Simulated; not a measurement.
# Density of states of TlCl

TlCl, cubic, space group Pm3̄m (No. 221), a = 3.834 Å. Computed with PBE and spin–orbit coupling (a plane-wave cutoff of 420 eV and 8 × 8 × 8 k-points); the density of states was taken on 12 × 12 × 12 k-points. The curves are smoothed (Gaussian, σ = 0.23 eV). Zero is the top of the valence band.

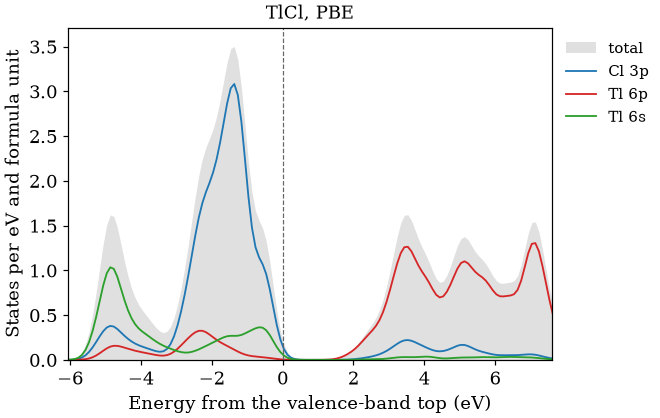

**Where in the plot is the highest peak of filled states, and what makes it?** Near −1.4 eV; mainly Cl 3p (88 %).

**What are the lowest empty states made of?** Mostly Tl 6p (81 %) with Cl 3p (10 %), counted over 1.5 eV from the edge.

**Which shell makes up most of the top of the valence band?** Mainly Cl 3p (71 %) with Tl 6s (26 %), counted over the uppermost 1 eV.

PBE as a rule gives too small a gap.

Run time: 39 s on 2 threads of Arm Neoverse V1, shared host (SCF, bands and DOS, PBE, spin-orbit, TlCl, 2 atoms, k-mesh 8×8×8, cutoff 420 eV, dense mesh 12×12×12).
